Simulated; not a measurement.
# CH3Ga+ (doublet): correlated methods under varied settings

What do other methods and options give for CH3Ga+ (doublet) at this geometry, and how long do they take?

The runs use an electronic-structure code, Gaussian basis; the settings change from run to run.

27 further runs of the same task are left out: 1 for a known fault of the program, 11 that didn't finish, 15 set aside as unsound or not needed.

### Step 1. What is computed

The geometry is a PBE0/def2-TZVP stationary point (not a proven minimum) of the parent state, kept for this charge and spin. No spin-orbit coupling is included. The filled d shell of Ga may be among the frozen orbitals whatever the setting's name suggests; the logs give the count.

5 atoms, charge 1, spin multiplicity 2.

Atoms are counted from 1 here; the program's logs count them from 0.

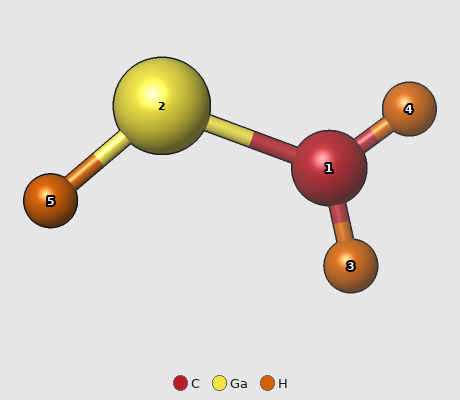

The structure; carbon red, gallium yellow, hydrogen orange; atoms are numbered from 1 in the order of the file.

Geometry (Å):

```csv
atom,x (Å),y (Å),z (Å)
C1,0.0000,0.0830,1.6257
Ga2,0.0000,-0.0367,-0.3269
H3,0.0000,1.0336,2.1585
H4,0.0000,-0.7851,2.2796
H5,0.0000,1.3026,-1.1958
```

### Step 2. BCCD on UHF/def2-mTZVP

in.yaml

```yaml
crystal:
  periodic: [false, false, false]
  atoms:
    - {symbol: C, position_ang: [0.000000, 0.082980, 1.625733]}
    - {symbol: Ga, position_ang: [0.000000, -0.036718, -0.326926]}
    - {symbol: H, position_ang: [0.000000, 1.033629, 2.158538]}
    - {symbol: H, position_ang: [0.000000, -0.785147, 2.279606]}
    - {symbol: H, position_ang: [0.000000, 1.302631, -1.195794]}
basis:
  gaussian: {orbitals: def2-mTZVP}
total_charge: 1
magnetization: {spin_polarized: true, initial_magnetization: 1}
correlation: {method: bccd, electrons: outside_noble_gas}
scf: {omitted_lower_state_checks: [cluster_reference]}
```

The run is started by

```console
$ dft run in.yaml --threads 1 --pin off --events-out ev --progress --plain --max-ram 2393MiB
```

The program printed:

```text
Functional definition: HF
  name "HF"
  cite "Fock, Z. Phys. 61, 126 (1930) doi:10.1007/BF01340294"
  parent pbe
  exchange = exact_x
  correlation = 0
these checks for a lower state are left out or cut short: cluster_reference
613 factors; integrals over basis functions are off by at most 1.1e-3 eV
mean field evaluation 1: about -53398.7332 eV, gradient 2.6e1 eV
mean field evaluation 2: about -53398.7358 eV, gradient 2.6e1 eV
mean field evaluation 4: about -53402.7033 eV, gradient 2.2e0 eV
mean field evaluation 8: about -53402.7517 eV, gradient 2.6e-1 eV
mean field evaluation 16: about -53399.5599 eV, gradient 3.7e0 eV
mean field evaluation 32: about -53399.8221 eV, gradient 3.0e-6 eV
mean field evaluation 64: about -53402.6961 eV, gradient 9.1e-1 eV
mean field -53402.76047752 eV, -1962.5152498576 hartree, gradient 1.7e-6 eV, S^2 0.794224; 10 other end points of the search recorded, 0 dependent functions left out
15 core orbitals not correlated: weight in the atoms' cores, before any rotation towards them, 0.997 or more for the frozen orbitals, at most 0.004 for the correlated occupied ones
reference -53402.76047752 eV, -1962.5152498576 hartree; 5, 4 occupied and 44, 45 virtual orbitals, 613 factors
second order -4.10323398 eV of doubles, -0.00000000 eV of singles
cycle   1  -4.61476191 eV  change   -5.1e-1 eV  update   6.7e-2
cycle   2  -4.85430136 eV  change   -2.4e-1 eV  update   3.1e-2
cycle   3  -4.88985582 eV  change   -3.6e-2 eV  update   1.6e-2
cycle   4  -4.88903307 eV  change    8.2e-4 eV  update   9.6e-3
cycle   5  -4.88883719 eV  change    2.0e-4 eV  update   5.2e-3
cycle   6  -4.88884462 eV  change   -7.4e-6 eV  update   2.8e-3
cycle   7  -4.88915515 eV  change   -3.1e-4 eV  update   1.2e-3
cycle   8  -4.88922561 eV  change   -7.0e-5 eV  update   5.3e-4
cycle   9  -4.88935628 eV  change   -1.3e-4 eV  update   2.4e-4
cycle  10  -4.88929850 eV  change    5.8e-5 eV  update   1.1e-4
cycle  11  -4.88934073 eV  change   -4.2e-5 eV  update   4.5e-5
cycle  12  -4.88933704 eV  change    3.7e-6 eV  update   1.5e-5
cycle  13  -4.88934281 eV  change   -5.8e-6 eV  update   7.0e-6
Total energy: -53407.64982033 eV, -1962.6949298917 hartree
Checks for a lower state left out: cluster_reference
```

Wall time 3.9 s (1 thread of Arm Neoverse V2, shared host).

From the report: ⟨S²⟩ of the determinant 0.794 (pure doublet: 0.75); correlation -4.8893 eV; largest double amplitude 0.06.

### Step 3. CCSD on UHF/cc-pVDZ

Edit in.yaml of step 2 so:

```diff
@@ -9,6 +9,6 @@
 basis:
-  gaussian: {orbitals: def2-mTZVP}
+  gaussian: {orbitals: cc-pVDZ}
 total_charge: 1
 magnetization: {spin_polarized: true, initial_magnetization: 1}
-correlation: {method: bccd, electrons: outside_noble_gas}
-scf: {omitted_lower_state_checks: [cluster_reference]}
+correlation: {method: ccsd, electrons: outside_noble_gas}
+scf: {lower_state_search: off}
```

The command is unchanged.

The program printed:

```text
Functional definition: HF
  name "HF"
  cite "Fock, Z. Phys. 61, 126 (1930) doi:10.1007/BF01340294"
  parent pbe
  exchange = exact_x
  correlation = 0
these checks for a lower state are left out or cut short: stability, starts, cluster_reference, orbital_swaps, neighbouring_geometries, increment
584 factors; integrals over basis functions are off by at most 1.2e-3 eV
mean field evaluation 1: about -53398.2304 eV, gradient 2.3e1 eV
mean field evaluation 2: about -53398.2673 eV, gradient 2.3e1 eV
mean field evaluation 4: about -53401.6963 eV, gradient 1.6e0 eV
mean field evaluation 8: about -53401.7390 eV, gradient 2.8e-1 eV
mean field evaluation 16: about -53401.7491 eV, gradient 1.9e-6 eV
mean field -53401.74914158 eV, -1962.4780839474 hartree, gradient 2.4e-6 eV, S^2 0.794403; 0 other end points of the search recorded, 0 dependent functions left out
15 core orbitals not correlated: weight in the atoms' cores, before any rotation towards them, 0.997 or more for the frozen orbitals, at most 0.003 for the correlated occupied ones
reference -53401.74914158 eV, -1962.4780839474 hartree; 5, 4 occupied and 36, 37 virtual orbitals, 584 factors
second order -4.35879594 eV of doubles, -0.00000000 eV of singles
cycle   1  -4.94081436 eV  change   -5.8e-1 eV  update   6.5e-2
cycle   2  -5.18497049 eV  change   -2.4e-1 eV  update   2.9e-2
cycle   3  -5.22072767 eV  change   -3.6e-2 eV  update   1.4e-2
cycle   4  -5.22311645 eV  change   -2.4e-3 eV  update   8.2e-3
cycle   5  -5.22424559 eV  change   -1.1e-3 eV  update   4.1e-3
cycle   6  -5.22615585 eV  change   -1.9e-3 eV  update   2.0e-3
cycle   7  -5.22656174 eV  change   -4.1e-4 eV  update   8.4e-4
cycle   8  -5.22677099 eV  change   -2.1e-4 eV  update   3.4e-4
cycle   9  -5.22679813 eV  change   -2.7e-5 eV  update   1.6e-4
cycle  10  -5.22680236 eV  change   -4.2e-6 eV  update   7.8e-5
cycle  11  -5.22682618 eV  change   -2.4e-5 eV  update   3.6e-5
cycle  12  -5.22682185 eV  change    4.3e-6 eV  update   1.4e-5
cycle  13  -5.22682060 eV  change    1.3e-6 eV  update   7.1e-6
Total energy: -53406.97596218 eV, -1962.6701660616 hartree
Checks for a lower state left out: stability, starts, cluster_reference, orbital_swaps, neighbouring_geometries, increment
```

Run time: 0.9 s. Hardware: 1 thread of Arm Neoverse V2, shared host.

From the report: ⟨S²⟩ of the determinant 0.794 (pure doublet: 0.75); correlation -5.2268 eV; T1 0.025; largest double amplitude 0.06.

### Step 4. CISD/cc-pVDZ

Edit in.yaml of step 3 so:

```diff
@@ -11,4 +11,4 @@
 total_charge: 1
-magnetization: {spin_polarized: true, initial_magnetization: 1}
-correlation: {method: ccsd, electrons: outside_noble_gas}
-scf: {lower_state_search: off}
+magnetization: {spin_polarized: false, initial_magnetization: 1}
+correlation: {active_space: {ras: {orbitals: [4, 1, 36], electrons: 9, max_holes: 2, max_particles: 2}, fixed_orbitals: true}}
+accuracy: high
```

Launched as before.

The program printed:

```text
Functional definition: HF
  name "HF"
  cite "Fock, Z. Phys. 61, 126 (1930) doi:10.1007/BF01340294"
  parent pbe
  exchange = exact_x
  correlation = 0
1225 factors; integrals over basis functions are off by at most 4.7e-9 eV
mean field evaluation 1: about -53398.2668 eV, gradient 3.1e1 eV
mean field evaluation 2: about -53398.3087 eV, gradient 3.1e1 eV
mean field evaluation 4: about -53401.1852 eV, gradient 9.5e0 eV
mean field evaluation 8: about -53401.6288 eV, gradient 6.4e-1 eV
mean field evaluation 16: about -53401.6365 eV, gradient 6.9e-9 eV
mean field evaluation 32: about -53400.3683 eV, gradient 1.0e0 eV
mean field -53401.63645617 eV, -1962.4739428348 hartree, gradient 1.7e-8 eV, S^2 0.750000; 5 other end points of the search recorded, 0 dependent functions left out
reference -53401.63645617 eV, -1962.4739428348 hartree; 20, 19 occupied and 36, 37 virtual orbitals, 1225 factors
state -53406.63333595 eV, -1962.6575747798 hartree
Total energy: -53406.63333595 eV, -1962.6575747798 hartree
```

Run time: 3.1 s. Hardware: 1 thread of Arm Neoverse V2, shared host.

From the report: 31,095 determinants.

### Step 5. MP2 on ROHF/cc-pVDZ

Edit in.yaml of step 4 so:

```diff
@@ -9,6 +9,5 @@
 basis:
-  gaussian: {orbitals: cc-pVDZ}
+  gaussian: {orbitals: cc-pVDZ, fitting: {mean_field: def2-universal-jkfit}}
 total_charge: 1
 magnetization: {spin_polarized: false, initial_magnetization: 1}
-correlation: {active_space: {ras: {orbitals: [4, 1, 36], electrons: 9, max_holes: 2, max_particles: 2}, fixed_orbitals: true}}
-accuracy: high
+correlation: {method: mp2, electrons: outside_noble_gas}
```

The command is unchanged.

The program printed:

```text
Functional definition: HF
  name "HF"
  cite "Fock, Z. Phys. 61, 126 (1930) doi:10.1007/BF01340294"
  parent pbe
  exchange = exact_x
  correlation = 0
395 factors; integrals over basis functions are off by at most 4.0e-1 eV
mean field evaluation 1: about -53398.2974 eV, gradient 3.1e1 eV
mean field evaluation 2: about -53396.3292 eV, gradient 3.1e1 eV
mean field evaluation 4: about -53401.5167 eV, gradient 4.3e0 eV
mean field evaluation 8: about -53401.6343 eV, gradient 1.5e-4 eV
mean field evaluation 16: about -53400.3662 eV, gradient 1.0e0 eV
mean field evaluation 32: about -53401.1854 eV, gradient 6.9e0 eV
mean field -53401.63426646 eV, -1962.4738623645 hartree, gradient 1.2e-6 eV, S^2 0.750000; 6 other end points of the search recorded, 0 dependent functions left out
mean field evaluation 64: about -53401.5135 eV, gradient 4.1e0 eV
15 core orbitals not correlated: weight in the atoms' cores, before any rotation towards them, 0.998 or more for the frozen orbitals, at most 0.003 for the correlated occupied ones
reference -53401.63426646 eV, -1962.4738623645 hartree; 5, 4 occupied and 36, 37 virtual orbitals, 395 factors
second order -4.43435046 eV of doubles, -0.05642899 eV of singles
Total energy: -53406.12504591 eV, -1962.6388954655 hartree
```

It took 2.4 s on 1 thread of Arm Neoverse V2, shared host.

### Step 6. HF/cc-pVDZ

Edit in.yaml of step 5 so:

```diff
@@ -9,5 +9,6 @@
 basis:
-  gaussian: {orbitals: cc-pVDZ, fitting: {mean_field: def2-universal-jkfit}}
+  gaussian: {orbitals: cc-pVDZ}
 total_charge: 1
-magnetization: {spin_polarized: false, initial_magnetization: 1}
-correlation: {method: mp2, electrons: outside_noble_gas}
+magnetization: {spin_polarized: true, initial_magnetization: 1}
+hamiltonian: {xc: hf, pseudopotentials: {relativity: none}}
+output: {orbitals: {seedname: orbitals}}
```

The command is unchanged.

The program printed:

```text
Functional definition: HF
  name "HF"
  cite "Fock, Z. Phys. 61, 126 (1930) doi:10.1007/BF01340294"
  parent pbe
  exchange = exact_x
  correlation = 0
584 factors; integrals over basis functions are off by at most 1.2e-3 eV
mean field evaluation 1: about -53398.2304 eV, gradient 2.3e1 eV
mean field evaluation 2: about -53398.2673 eV, gradient 2.3e1 eV
mean field evaluation 4: about -53401.6963 eV, gradient 1.6e0 eV
mean field evaluation 8: about -53401.7390 eV, gradient 2.8e-1 eV
mean field evaluation 16: about -53401.7491 eV, gradient 2.2e-5 eV
mean field evaluation 32: about -53401.4698 eV, gradient 1.5e0 eV
mean field evaluation 64: about -53400.3977 eV, gradient 1.2e-1 eV
mean field evaluation 96: about -53399.7771 eV, gradient 7.9e0 eV
mean field -53401.74914158 eV, -1962.4780839474 hartree, gradient 2.2e-5 eV, S^2 0.794405; 2 other end points of the search recorded, 0 dependent functions left out
reference -53401.74914158 eV, -1962.4780839474 hartree; 20, 19 occupied and 36, 37 virtual orbitals, 584 factors
Total energy: -53401.74914158 eV, -1962.4780839474 hartree
```

Run time: 1.5 s. Hardware: 1 thread of Arm Neoverse V2, shared host.

From the report: ⟨S²⟩ of the determinant 0.794 (pure doublet: 0.75).

### Step 7. CASSCF(9,5)/STO-3G

Edit in.yaml of step 6 so:

```diff
@@ -9,6 +9,5 @@
 basis:
-  gaussian: {orbitals: cc-pVDZ}
+  gaussian: {orbitals: STO-3G}
 total_charge: 1
-magnetization: {spin_polarized: true, initial_magnetization: 1}
-hamiltonian: {xc: hf, pseudopotentials: {relativity: none}}
-output: {orbitals: {seedname: orbitals}}
+magnetization: {spin_polarized: false, initial_magnetization: 1}
+correlation: {active_space: {window: {electrons: 9, orbitals: 5}}}
```

Launched as before.

The program printed:

```text
Functional definition: HF
  name "HF"
  cite "Fock, Z. Phys. 61, 126 (1930) doi:10.1007/BF01340294"
  parent pbe
  exchange = exact_x
  correlation = 0
281 factors; integrals over basis functions are off by at most 8.9e-5 eV
mean field evaluation 1: about -52772.3349 eV, gradient 4.6e1 eV
mean field evaluation 2: about -52772.3526 eV, gradient 4.6e1 eV
mean field evaluation 4: about -52781.1246 eV, gradient 7.4e0 eV
mean field evaluation 8: about -52782.3365 eV, gradient 7.4e-1 eV
mean field evaluation 16: about -52782.3403 eV, gradient 2.3e-6 eV
mean field evaluation 32: about -52771.1798 eV, gradient 3.2e1 eV
mean field evaluation 64: about -52782.7605 eV, gradient 1.8e-2 eV
mean field evaluation 96: about -52782.7528 eV, gradient 1.5e0 eV
mean field evaluation 128: about -52782.8635 eV, gradient 1.3e0 eV
mean field evaluation 160: about -52783.0536 eV, gradient 2.7e-1 eV
mean field evaluation 192: about -52783.1060 eV, gradient 3.9e-2 eV
mean field evaluation 224: about -52783.0507 eV, gradient 3.7e-1 eV
mean field evaluation 256: about -52782.9531 eV, gradient 1.0e0 eV
mean field evaluation 288: about -52782.7706 eV, gradient 3.0e-6 eV
mean field -52783.10467922 eV, -1939.7433192881 hartree, gradient 1.1e-6 eV, S^2 0.750000; 24 other end points of the search recorded, 0 dependent functions left out
reference -52783.10467922 eV, -1939.7433192881 hartree; 20, 19 occupied and 6, 7 virtual orbitals, 281 factors
state -52783.10467922 eV, -1939.7433192881 hartree
Total energy: -52783.10467922 eV, -1939.7433192881 hartree
```

Wall time 7.5 s (1 thread of Arm Neoverse V2, shared host).

From the report: 5 determinants; active occupations 2.00, 2.00, 2.00, 2.00, 1.00. With so small a space the active step adds no correlation: the energy is the mean field's.

### Step 8. CISD/cc-pVDZ

Edit in.yaml of step 7 so:

```diff
@@ -9,5 +9,6 @@
 basis:
-  gaussian: {orbitals: STO-3G}
+  gaussian: {orbitals: cc-pVDZ}
 total_charge: 1
 magnetization: {spin_polarized: false, initial_magnetization: 1}
-correlation: {active_space: {window: {electrons: 9, orbitals: 5}}}
+correlation: {active_space: {ras: {orbitals: [9, 1, 36], electrons: 19, max_holes: 2, max_particles: 2}, fixed_orbitals: true}}
+accuracy: high
```

Same command.

The program printed:

```text
Functional definition: HF
  name "HF"
  cite "Fock, Z. Phys. 61, 126 (1930) doi:10.1007/BF01340294"
  parent pbe
  exchange = exact_x
  correlation = 0
1225 factors; integrals over basis functions are off by at most 4.7e-9 eV
mean field evaluation 1: about -53398.2668 eV, gradient 3.1e1 eV
mean field evaluation 2: about -53398.3087 eV, gradient 3.1e1 eV
mean field evaluation 4: about -53401.1852 eV, gradient 9.5e0 eV
mean field evaluation 8: about -53401.6288 eV, gradient 6.4e-1 eV
mean field evaluation 16: about -53401.6365 eV, gradient 6.9e-9 eV
mean field evaluation 32: about -53400.3683 eV, gradient 1.0e0 eV
mean field -53401.63645617 eV, -1962.4739428348 hartree, gradient 1.7e-8 eV, S^2 0.750000; 5 other end points of the search recorded, 0 dependent functions left out
reference -53401.63645617 eV, -1962.4739428348 hartree; 20, 19 occupied and 36, 37 virtual orbitals, 1225 factors
state -53407.07661512 eV, -1962.6738649891 hartree
Total energy: -53407.07661512 eV, -1962.6738649891 hartree
```

Run time: 19 s. Hardware: 1 thread of Arm Neoverse V2, shared host.

From the report: 140,703 determinants.

### Step 9. CCSD on UHF/def2-mTZVP

Edit in.yaml of step 8 so:

```diff
@@ -9,6 +9,5 @@
 basis:
-  gaussian: {orbitals: cc-pVDZ}
+  gaussian: {orbitals: def2-mTZVP}
 total_charge: 1
-magnetization: {spin_polarized: false, initial_magnetization: 1}
-correlation: {active_space: {ras: {orbitals: [9, 1, 36], electrons: 19, max_holes: 2, max_particles: 2}, fixed_orbitals: true}}
-accuracy: high
+magnetization: {spin_polarized: true, initial_magnetization: 1}
+correlation: {method: ccsd, electrons: outside_noble_gas}
```

Same command.

The program printed:

```text
Functional definition: HF
  name "HF"
  cite "Fock, Z. Phys. 61, 126 (1930) doi:10.1007/BF01340294"
  parent pbe
  exchange = exact_x
  correlation = 0
613 factors; integrals over basis functions are off by at most 1.1e-3 eV
mean field evaluation 1: about -53398.7332 eV, gradient 2.6e1 eV
mean field evaluation 2: about -53398.7358 eV, gradient 2.6e1 eV
mean field evaluation 4: about -53402.7033 eV, gradient 2.2e0 eV
mean field evaluation 8: about -53402.7517 eV, gradient 2.6e-1 eV
mean field evaluation 16: about -53402.7026 eV, gradient 2.2e0 eV
mean field evaluation 32: about -53398.4587 eV, gradient 8.2e0 eV
mean field evaluation 64: about -53402.7508 eV, gradient 4.4e-1 eV
mean field evaluation 96: about -53401.4164 eV, gradient 5.1e-5 eV
mean field evaluation 128: about -53401.4161 eV, gradient 9.8e-2 eV
mean field evaluation 160: about -53401.2152 eV, gradient 3.7e0 eV
mean field evaluation 192: about -53399.8150 eV, gradient 4.4e-1 eV
mean field evaluation 224: about -53402.2859 eV, gradient 6.1e0 eV
mean field evaluation 256: about -53398.3098 eV, gradient 1.1e1 eV
mean field evaluation 288: about -53401.4161 eV, gradient 9.6e-2 eV
mean field evaluation 320: about -53402.7605 eV, gradient 3.0e-4 eV
mean field evaluation 352: about -53397.8929 eV, gradient 2.9e-2 eV
mean field evaluation 384: about -53395.5877 eV, gradient 6.0e-2 eV
mean field evaluation 416: about -53402.2461 eV, gradient 2.5e0 eV
mean field evaluation 448: about -53398.2203 eV, gradient 1.8e-1 eV
mean field -53402.76047752 eV, -1962.5152498576 hartree, gradient 1.7e-6 eV, S^2 0.794224; 11 other end points of the search recorded, 0 dependent functions left out
determinant -53402.76047752 eV, -1962.5152498576 hartree, with singles and doubles -53407.67176242 eV, -1962.6957362488 hartree
determinant -53401.41643716 eV, -1962.4658572856 hartree, with singles and doubles -53405.85099230 eV, -1962.6288241811 hartree
determinant -53399.82209833 eV, -1962.4072664142 hartree, with singles and doubles -53404.35829279 eV, -1962.5739684858 hartree
determinant -53399.55440528 eV, -1962.3974288761 hartree, with singles and doubles -53404.14490990 eV, -1962.5661268091 hartree
15 core orbitals not correlated: weight in the atoms' cores, before any rotation towards them, 0.997 or more for the frozen orbitals, at most 0.004 for the correlated occupied ones
reference -53402.76047752 eV, -1962.5152498576 hartree; 5, 4 occupied and 44, 45 virtual orbitals, 613 factors
second order -4.10323398 eV of doubles, -0.00000000 eV of singles
cycle   1  -4.88581334 eV  change   -1.2e-1 eV  update   1.9e-2
cycle   2  -4.89681970 eV  change   -1.1e-2 eV  update   5.4e-3
cycle   3  -4.89918551 eV  change   -2.4e-3 eV  update   2.5e-3
cycle   4  -4.90046776 eV  change   -1.3e-3 eV  update   1.2e-3
cycle   5  -4.90119282 eV  change   -7.3e-4 eV  update   6.9e-4
cycle   6  -4.90155392 eV  change   -3.6e-4 eV  update   2.7e-4
cycle   7  -4.90164834 eV  change   -9.4e-5 eV  update   1.2e-4
cycle   8  -4.90167824 eV  change   -3.0e-5 eV  update   6.5e-5
cycle   9  -4.90166536 eV  change    1.3e-5 eV  update   3.0e-5
cycle  10  -4.90166246 eV  change    2.9e-6 eV  update   1.2e-5
cycle  11  -4.90166726 eV  change   -4.8e-6 eV  update   5.4e-6
Total energy: -53407.66214478 eV, -1962.6953828069 hartree
```

Wall time 8 s (1 thread of Arm Neoverse V2, shared host).

From the report: ⟨S²⟩ of the determinant 0.794 (pure doublet: 0.75); correlation -4.9017 eV; T1 0.026; largest double amplitude 0.06.

(Part 1 of 2 ends here.)
